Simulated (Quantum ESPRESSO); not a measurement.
Consider RbCl, space group Fm-3m.

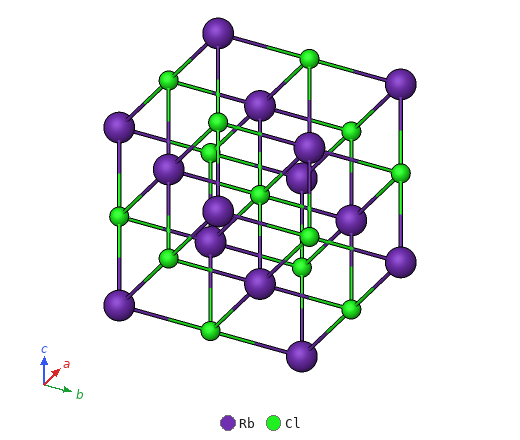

The structure (rubidium purple, chlorine green). Some periodic images of atoms are drawn too.

Symmetry: Fm-3m, No. 225, cubic system. Conventional cell: a = 6.696 Å, b = 6.696 Å, c = 6.696 Å, α = 90.00°, β = 90.00°, γ = 90.00°. Nearest to Rb lie 6 Cl at 3.35 Å. Cl has 6 Rb at 3.35 Å nearest. Farther neighbours and most contacts between anions are not listed.

```xyz
2
Lattice="0.0000 3.3481 3.3481 3.3481 0.0000 3.3481 3.3481 3.3481 0.0000" Properties=species:S:1:pos:R:3 pbc="T T T"
Rb    0.0000    0.0000    0.0000
Cl    3.3481    3.3481    3.3481
```

Level of theory: DFT PBE, scalar-relativistic, plane waves, GBRV ultrasoft pseudopotentials, in Quantum ESPRESSO 7.5. Run with cutoff 40 Ry, 6×6×6 k-mesh, fixed occupations, response threshold 1.00e-18, field response on, q point (0, 0, 0).

The database entry behind the starting cell differs from later determinations by our own check (about 0.5 % short), so it need not match the best structure at ambient conditions.

Q: What does the calculation give for the Born charge (rows field, columns displacement), before the sum rule?

Neutrality makes the Born charges add up to zero. The most electronegative element, Cl, alone carries negative charge. Mean Born charge (rows field, columns displacement), before the sum rule: Rb1 1.17, Cl2 -1.17 e.

Born charge (rows field, columns displacement), before the sum rule (e), principal values of the symmetric part by kind of site:

| atom | atoms with these values | low | middle | high | mean |
| --- | --- | --- | --- | --- | --- |
| Rb1 | 1 | 1.17 | 1.17 | 1.17 | 1.17 |
| Cl2 | 1 | -1.17 | -1.17 | -1.17 | -1.17 |

In full for Cl2:

```
-1.17  0.00  0.00
 0.00 -1.17  0.00
 0.00  0.00 -1.17
```

Measured cost of this study's runs, whether or not they are used above (PBE, RbCl, cutoff 40 Ry), on shared hosts:

| program | run | atoms | k-mesh | supercell | hardware | runs | wall time |
| --- | --- | --- | --- | --- | --- | --- | --- |
| Quantum ESPRESSO's pw.x | SCF | 2 | 6×6×6 | – | 4 MPI ranks of Intel Xeon Platinum 8488C (Sapphire Rapids) | 7 | 3.7 to 5 s each |
| Quantum ESPRESSO's pw.x | cell relaxation | 2 | 6×6×6 | – | 4 MPI ranks of Intel Xeon Platinum 8488C (Sapphire Rapids) | 1 | 23 s |
| Quantum ESPRESSO's ph.x | phonons by linear response | 2 | 6×6×6 | – | 4 MPI ranks of Intel Xeon Platinum 8488C (Sapphire Rapids) | 6 | 50 to 66 s each |
| Quantum ESPRESSO's pw.x | SCF | 16 in the unit cell | 2×2×2 | 2×2×2 | 2 MPI ranks of Intel Xeon Platinum 8488C (Sapphire Rapids) | 7 | 1.8 to 2.4 min each |

Each time is that of one step. Some steps read the files of earlier runs, which need not all be listed here.

[Logs are printed without paths, hosts, clocks, repeated set-up lines and the standing remarks that a program may print on its own settings, such as how far it seeks lower states.]

[Hosts, paths, dates, database ids (printed as entryN), source tags and the programs' standing remarks are cut or masked in the printed files.]

[A step with changed settings may run another functional than the one named; its input shows which.]
